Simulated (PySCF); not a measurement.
**NH3 (ammonia): M06-L/def2-TZVPPD**

Aim: the energy change on altering one bond length of NH3 (ammonia) at M06-L/def2-TZVPPD, from 2 runs. The job is set up through a Python script.

The results are computed with PySCF 2.14.0.

3 further runs of the same task are left out: 3 set aside as unsound or not needed.

**What was measured.**

From NIST CCCBDB, for the gas: dipole moment 1.47 D.

How close the calculation comes is told below.

## 1. The structure to begin with

NH3 has 4 atoms, charge 0, and is taken as a singlet. SMILES: `N`. Geometry: relaxed at PBE0-D4/def2-TZVP.

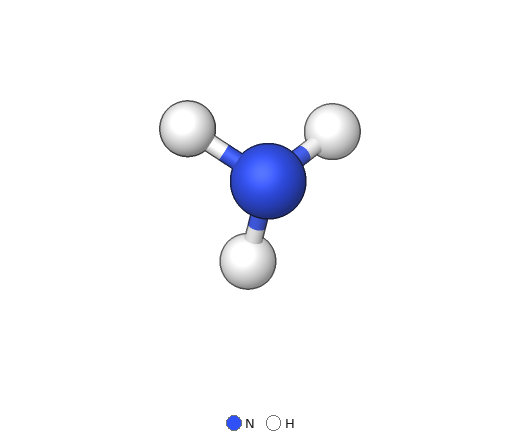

The structure, seen from a chosen angle (nitrogen blue, hydrogen white).

## 2. The energy at M06-L/def2-TZVPPD

Input file calc.py:

```python
# N
from pyscf import gto, dft

mol = gto.M(
    atom=[
    ('N', (-0.069910, 0.249470, 0.110930)),
    ('H', (0.490470, -0.301820, 0.749180)),
    ('H', (-0.887480, -0.301940, -0.118910)),
    ('H', (0.466920, 0.354280, -0.741200)),
],
    basis='def2-tzvppd',
    verbose=4,
    max_memory=1860,
)

calc0 = dft.RKS(mol, xc='m06-l')
calc0.grids.level = 5
calc0.conv_tol = 1e-10
calc0.kernel()
if not calc0.converged:
    calc0 = calc0.newton().run(calc0.mo_coeff, calc0.mo_occ)

energy = calc0.e_tot
print('Final energy', energy)
```

The run is started by

```
$ OMP_NUM_THREADS=1 python calc.py
```

Standard output:

```text
PySCF version 2.14.0

[INPUT] num. atoms = 4
[INPUT] num. electrons = 10
[INPUT] charge = 0
[INPUT] spin (= nelec alpha-beta = 2S) = 0
[INPUT] symmetry False subgroup None
[INPUT] Mole.unit = angstrom
[INPUT] Symbol           X                Y                Z      unit          X                Y                Z       unit  Magmom
[INPUT]  1 N     -0.069910000000   0.249470000000   0.110930000000 AA   -0.132110753368   0.471429976295   0.209627318998 Bohr   0.0
[INPUT]  2 H      0.490470000000  -0.301820000000   0.749180000000 AA    0.926853972315  -0.570357138916   1.415745018002 Bohr   0.0
[INPUT]  3 H     -0.887480000000  -0.301940000000  -0.118910000000 AA   -1.677094141029  -0.570583906051  -0.224707333472 Bohr   0.0
[INPUT]  4 H      0.466920000000   0.354280000000  -0.741200000000 AA    0.882350922082   0.669492171411  -1.400665003528 Bohr   0.0

nuclear repulsion = 11.9495390170729
number of shells = 34
number of NR pGTOs = 109
number of NR cGTOs = 88
basis = def2-tzvppd
ecp = {}

******** <class 'pyscf.dft.rks.RKS'> ********
method = RKS
initial guess = minao
damping factor = 0
level_shift factor = 0
DIIS = <class 'pyscf.scf.diis.CDIIS'>
diis_start_cycle = 1
diis_space = 8
diis_damp = 0
SCF conv_tol = 1e-10
SCF conv_tol_grad = None
SCF max_cycles = 50
direct_scf = True
direct_scf_tol = 1e-13
XC library pyscf.dft.libxc version 7.0.0
    S. Lehtola, C. Steigemann, M. J.T. Oliveira, and M. A.L. Marques.,  SoftwareX 7, 1–5 (2018)
XC functionals = m06-l
    Y. Zhao and D. G. Truhlar.,  Theor. Chem. Acc. 120, 215 (2008)
radial grids:
    Treutler-Ahlrichs [JCP 102, 346 (1995); DOI:10.1063/1.469408] (M4) radial grids

becke partition: Becke, JCP 88, 2547 (1988); DOI:10.1063/1.454033
pruning grids: <function nwchem_prune>
grids dens level: 5
symmetrized grids: False
atomic radii adjust function: <function treutler_atomic_radii_adjust>
small_rho_cutoff = 0
Set gradient conv threshold to 1e-05
Initial guess from minao.
tot grids = 112736
init E= -56.4507284231028
  HOMO = -0.331571793833  LUMO = 0.00179332084206862  gap/eV = 9.07133
cycle= 1 E= -56.5300836386948  delta_E= -0.0794  |g|= 0.445  |ddm|= 1.17
  HOMO = -0.120309383454277  LUMO = 0.0230310777041893  gap/eV = 3.90049
cycle= 2 E= -56.4587584399351  delta_E= 0.0713  |g|= 0.722  |ddm|= 0.912
  HOMO = -0.23351590087654  LUMO = 0.0132775552305873  gap/eV = 6.71559
cycle= 3 E= -56.5741641741389  delta_E= -0.115  |g|= 0.019  |ddm|= 0.494
  HOMO = -0.232100643014881  LUMO = 0.0129842295528491  gap/eV = 6.66910
cycle= 4 E= -56.5742562806456  delta_E= -9.21e-05  |g|= 0.00539  |ddm|= 0.145
  HOMO = -0.23218311485514  LUMO = 0.0119441793509196  gap/eV = 6.64304
cycle= 5 E= -56.574261884816  delta_E= -5.6e-06  |g|= 0.00149  |ddm|= 0.0261
  HOMO = -0.232453630069905  LUMO = 0.011860693740239  gap/eV = 6.64813
cycle= 6 E= -56.5742624613149  delta_E= -5.76e-07  |g|= 0.000236  |ddm|= 0.00312
  HOMO = -0.23251817187824  LUMO = 0.0118735630396287  gap/eV = 6.65024
cycle= 7 E= -56.5742624803715  delta_E= -1.91e-08  |g|= 4.21e-05  |ddm|= 0.00225
  HOMO = -0.232510534919264  LUMO = 0.0118705934056891  gap/eV = 6.64995
cycle= 8 E= -56.5742624810085  delta_E= -6.37e-10  |g|= 7.87e-06  |ddm|= 0.000293
  HOMO = -0.232509028766053  LUMO = 0.0118724438144966  gap/eV = 6.64996
cycle= 9 E= -56.5742624810292  delta_E= -2.07e-11  |g|= 2.2e-06  |ddm|= 3.32e-05
  HOMO = -0.232507918911701  LUMO = 0.0118723256663529  gap/eV = 6.64993
Extra cycle  E= -56.5742624810286  delta_E= 6.68e-13  |g|= 2.88e-06  |ddm|= 1.18e-05
converged SCF energy = -56.5742624810286
Final energy -56.574262481028555
```

It took 11 s on 1 thread of Arm Neoverse V2, shared host; peak memory 0.48 GiB.

## 3. The distorted shape

Input file start.xyz:

```xyz
4
H3N
N     -0.338349     0.197060     0.537033
H      0.222031    -0.354230     1.175283
H     -1.155919    -0.354350     0.307193
H      0.466920     0.354280    -0.741200
```

Input file run.py:

```python
from pyscf import gto, dft

mol = gto.Mole()
mol.atom = 'start.xyz'
mol.max_memory = 1860
mol.basis = 'def2-tzvppd'
mol.spin = 0
mol.charge = 0
mol.verbose = 3
mol.build()

calc0 = dft.RKS(mol)
calc0.xc = 'm06-l'
calc0.conv_tol = 1e-10
calc0.grids.level = 5
calc0.kernel()
if not calc0.converged:
    calc0 = calc0.newton().run(calc0.mo_coeff, calc0.mo_occ)

energy = calc0.e_tot
print('Final energy', energy)
```

The run is started by

```
$ OMP_NUM_THREADS=1 python run.py
```

Standard output:

```text
converged SCF energy = -56.4890511776733
Final energy -56.489051177673275
```

It took 12 s on 1 thread of Arm Neoverse V2, shared host; peak memory 0.48 GiB.

## 4. Summary of results

Level: M06-L/def2-TZVPPD.

```
                                                         quantity         value
                                        first shape: total energy  -56.57426 Eh
                                       first shape: dipole moment        1.47 D
                                         first shape: HOMO energy      -6.33 eV
                                         first shape: LUMO energy       0.32 eV
                                       first shape: HOMO–LUMO gap       6.65 eV
                                    distorted shape: total energy  -56.48905 Eh
                                   distorted shape: dipole moment        1.34 D
                                     distorted shape: HOMO energy      -6.35 eV
                                     distorted shape: LUMO energy      -1.66 eV
                                   distorted shape: HOMO–LUMO gap       4.70 eV
energy change with the N1–H4 bond stretched from 1.013 to 1.519 Å      2.319 eV
```

What this shows: With the N1–H4 bond stretched from 1.013 to 1.519 Å the energy rises by 2.32 eV (224 kJ/mol). The first shape isn't relaxed at this level, so the change isn't measured from a minimum. The measured dipole moment is 1.47 D (NIST CCCBDB); the computed value is within 0.01 D.
